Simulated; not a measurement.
Run report: BCl3, geometry relaxation

The run: geometry relaxation of BCl3. Method and program: RKS PBE0-D4/def2-TZVP.

Figures and captions count atoms from 1; the log counts them from 0 in places.

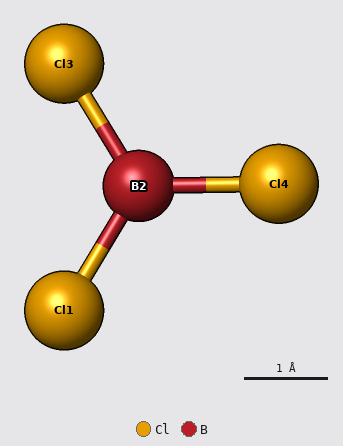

**Figure 1.** The structure as given in the input (ball-and-stick view, seen on its broad side; atoms are numbered from 1 in the order of the input). Bond lengths as drawn: B–Cl 1.70 to 1.76 Å.

### Input file
```yaml
crystal:
  periodic: [false, false, false]
  atoms:
    - {symbol: Cl, position_ang: [-1.464959, -0.302389, -0.210734]}
    - {symbol: B, position_ang: [-0.022723, -0.103774, 0.774177]}
    - {symbol: Cl, position_ang: [1.472337, 0.335689, -0.038987]}
    - {symbol: Cl, position_ang: [-0.072318, -0.329944, 2.462693]}
basis:
  gaussian: {orbitals: def2-TZVP}
hamiltonian: {xc: pbe0, dispersion: d4}
relax: {f_tol: 0.005, max_steps: 200}
```

Run as:
```bash
dft run in.yaml --threads 4 --pin off --events-out ev --progress --plain --max-ram 9574MiB
```

### The program's output
```
Functional definition: PBE0
  name "PBE0"
  cite "Adamo & Barone, J. Chem. Phys. 110, 6158 (1999) doi:10.1063/1.478522"
  cite "Perdew, Burke & Ernzerhof, Phys. Rev. Lett. 77, 3865 (1996) doi:10.1103/PhysRevLett.77.3865"
  parent pbe
  parameter a = 0.25
  parameter kappa = 0.804
  parameter beta = 0.06672455060314922
  exchange = (1 - a)*pbe_x(kappa = kappa, mu = beta*pi^2/3) + a*exact_x
  correlation = pbe_c(beta = beta)
973 factors; their error is unknown
mean field evaluation 1: about -38235.0800 eV, gradient 1.4e1 eV
mean field evaluation 2: about -38235.1858 eV, gradient 1.3e1 eV
mean field evaluation 4: about -38235.5587 eV, gradient 6.9e-1 eV
mean field evaluation 8: about -38235.6750 eV, gradient 2.1e-2 eV
mean field -38235.67495621 eV, -1405.1351375694 hartree, gradient 3.1e-5 eV, S^2 0.000000; 0 other end points of the search recorded, 0 dependent functions left out
the calculation of the forces begins
reference -38235.67498165 eV, -1405.1351385044 hartree; 28, 28 occupied and 114, 114 virtual orbitals, 973 factors
relax step   1: F+E_penalty+E_count = -38235.78947833 eV  Δ(F+E_penalty+E_count) = +0.000e0 eV  max|allowed force component| = 1.203e0 eV/Å  Δτ_max = 0.0000 Å  (25 SCF iters, accepted)
these checks for a lower state are left out or cut short: starts, cluster_reference, orbital_swaps, neighbouring_geometries, increment
973 factors; their error is unknown
mean field evaluation 16: about -38235.5733 eV, gradient 3.0e-3 eV
mean field -38235.68773711 eV, -1405.1356072589 hartree, gradient 6.2e-6 eV, S^2 0.000000; 0 other end points of the search recorded, 0 dependent functions left out
the calculation of the forces begins
reference -38235.68776255 eV, -1405.1356081938 hartree; 28, 28 occupied and 114, 114 virtual orbitals, 973 factors
relax step   2: F+E_penalty+E_count = -38235.80230365 eV  Δ(F+E_penalty+E_count) = -1.283e-2 eV  max|allowed force component| = 7.609e-1 eV/Å  Δτ_max = 0.0108 Å  (28 SCF iters, accepted)
these checks for a lower state are left out or cut short: starts, cluster_reference, orbital_swaps, neighbouring_geometries, increment
973 factors; their error is unknown
mean field -38235.69646085 eV, -1405.1359278502 hartree, gradient 5.7e-6 eV, S^2 0.000000; 0 other end points of the search recorded, 0 dependent functions left out
the calculation of the forces begins
reference -38235.69648628 eV, -1405.1359287847 hartree; 28, 28 occupied and 114, 114 virtual orbitals, 973 factors
relax step   3: F+E_penalty+E_count = -38235.81106347 eV  Δ(F+E_penalty+E_count) = -8.760e-3 eV  max|allowed force component| = 2.360e-3 eV/Å  Δτ_max = 0.0169 Å  (28 SCF iters, accepted)
973 factors; their error is unknown
mean field evaluation 32: about -38235.6965 eV, gradient 5.8e-6 eV
```

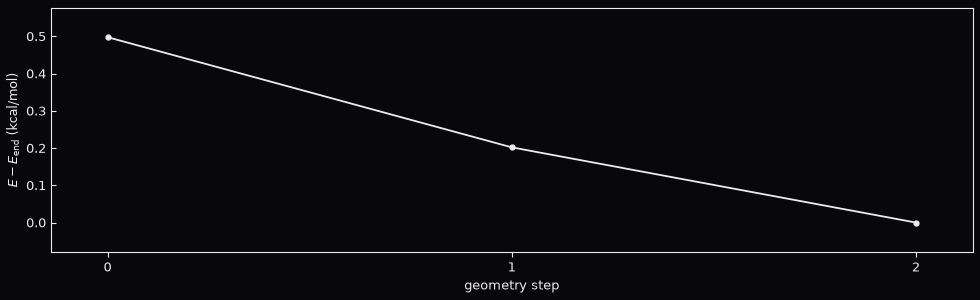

**Figure 2.** Progress of the relaxation, step by step (the first geometry is step 0 here and step 1 in the log).

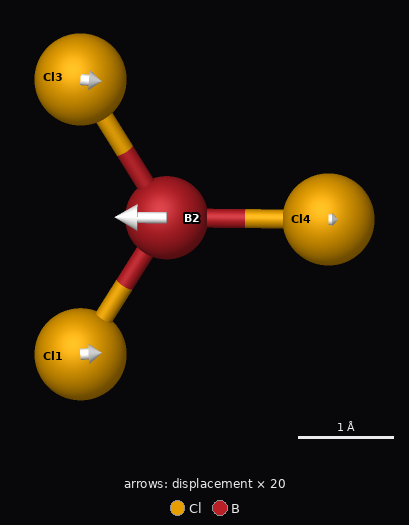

**Figure 3.** The starting structure with the displacements as white arrows, magnified 20 times (ball-and-stick view, seen at a tilt). The two geometries are laid on each other by the best rigid fit. B2 moves most after the best rigid fit: 0.028 Å. Largest moves by element: B 0.028 Å, Cl 0.011 Å. Among the contacts that change: B2–Cl4 1.704 → 1.737 Å, B2–Cl3 1.758 → 1.737 Å. Among the angles that change: Cl1–B2–Cl3 117.8° → 120.0°. The energy falls by 0.50 kcal/mol in 2 geometry steps. The largest force component goes from 1.2 to 0.0024 eV/Å. (Atoms are counted from 1 in the order of the input.)

```
mean field -38235.69646085 eV, -1405.1359278502 hartree, gradient 5.8e-6 eV, S^2 0.000000; 1 other end points of the search recorded, 0 dependent functions left out
the calculation of the forces begins
reference -38235.69648628 eV, -1405.1359287847 hartree; 28, 28 occupied and 114, 114 virtual orbitals, 973 factors
Total energy: -38235.81108890 eV, -1405.1401403535 hartree
Atom 0 at    -1.464410    -0.303697    -0.199498 Å, force     0.002138     0.000377     0.000809 eV/Å
Atom 1 at    -0.021916    -0.100106     0.746795 Å, force     0.000068     0.000316    -0.002360 eV/Å
Atom 2 at     1.471129     0.334000    -0.027853 Å, force    -0.002178    -0.000560     0.000558 eV/Å
Atom 3 at    -0.072466    -0.330615     2.467705 Å, force    -0.000028    -0.000133     0.000993 eV/Å
Dipole moment:    -0.000004    -0.000017     0.000127 e Å
```

### Trajectory as extended XYZ (Å, eV, eV/Å), 3 frames, from step=1 to step=3
```
4
Properties=species:S:1:pos:R:3:forces:R:3 step=1 energy=-38235.78948
Cl   -1.4650   -0.3024   -0.2107    0.2853   0.0271   0.2907
B    -0.0227   -0.1038    0.7742    0.0355   0.1612  -1.2030
Cl    1.4723    0.3357   -0.0390   -0.3015  -0.1004   0.2564
Cl   -0.0723   -0.3299    2.4627   -0.0193  -0.0879   0.6559
4
Properties=species:S:1:pos:R:3:forces:R:3 step=2 energy=-38235.80230
Cl   -1.4656   -0.3032   -0.2055    0.1865   0.0198   0.1739
B    -0.0224   -0.1023    0.7635    0.0224   0.1019  -0.7609
Cl    1.4727    0.3351   -0.0337   -0.1962  -0.0634   0.1516
Cl   -0.0723   -0.3300    2.4628   -0.0128  -0.0583   0.4355
4
Properties=species:S:1:pos:R:3:forces:R:3 step=3 energy=-38235.81106
Cl   -1.4644   -0.3037   -0.1995    0.0021   0.0004   0.0008
B    -0.0219   -0.1001    0.7468    0.0001   0.0003  -0.0024
Cl    1.4711    0.3340   -0.0279   -0.0022  -0.0006   0.0006
Cl   -0.0725   -0.3306    2.4677    0.0000  -0.0001   0.0010
```

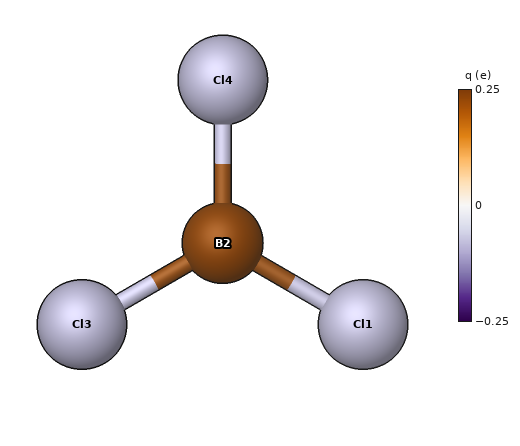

**Figure 4.** Mulliken charges, as the colour of each atom (ball-and-stick view, seen on its broad side; atoms are numbered from 1 in the order of the input; Mulliken charges depend strongly on the basis). By element: Cl −0.08 and B +0.23 e.

### Results in brief

- outcome: converged
- total energy: −38235.8111 eV
- mean-field energy: −38235.6965 eV
- dispersion energy: −0.1146 eV
- SCF solution under orbital rotations: stable
- largest force (length of the vector) at the end: 0.002 eV/Å
- dipole moment: 0.00 D
- hardware: 4 threads of Arm Neoverse V2, 23 GiB of memory available, shared host
- wall time: 5 s (CPU time 18 s)
- peak memory: 0.46 GiB
